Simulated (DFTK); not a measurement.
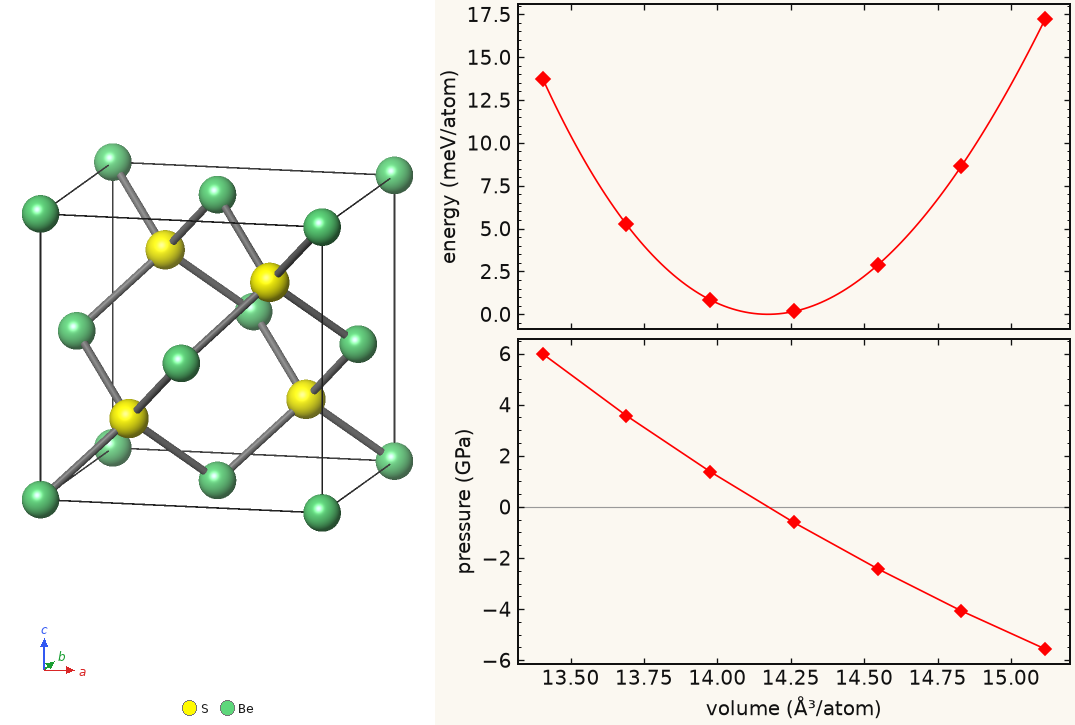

The picture above shows the energy and pressure against volume for BeS, space group F-43m (No. 216). The conventional cell is drawn beside the plot.

The given structure:
```xyz
2
Lattice="0.0000 2.4250 2.4250 2.4250 0.0000 2.4250 2.4250 2.4250 0.0000" Properties=species:S:1:pos:R:3 pbc="T T T"
S     3.6375    3.6375    3.6375
Be    0.0000    0.0000    0.0000
```

Calculation (DFTK 0.8.2): plane-wave DFT, no spin polarisation; energies at scaled volumes of the given cell, shape and fractions fixed, counted from the fit's minimum, third-order Birch-Murnaghan fit. Level: PBEsol.

```
       setting                              value
        k mesh                              9×9×9
   occupations                        Fermi–Dirac
smearing width                            0.05 eV
    potentials  dojo.nc.sr.pbesol.v0_4_1.standard
   wave cutoff                            1197 eV
```

**What equilibrium volume and bulk modulus follow from the curve?**

A third-order Birch–Murnaghan fit gives V0 = 14.17 Å³/atom, B0 = 97.2 GPa and B′ = 3.8.

**Read off the course of the pressure.**

It falls from 5.99 GPa at volume 13.40 Å³/atom to −5.56 GPa at 15.12 Å³/atom, and changes sign near 14.17 Å³/atom.

Cost: a run of the PBEsol equation of state behind this (2 atoms in its input) took 10 min of wall time on one thread of Intel Xeon 6975P-C (Granite Rapids). Launch command: `julia --threads=1 run.jl`. The host was shared with other jobs, which can slow a run.
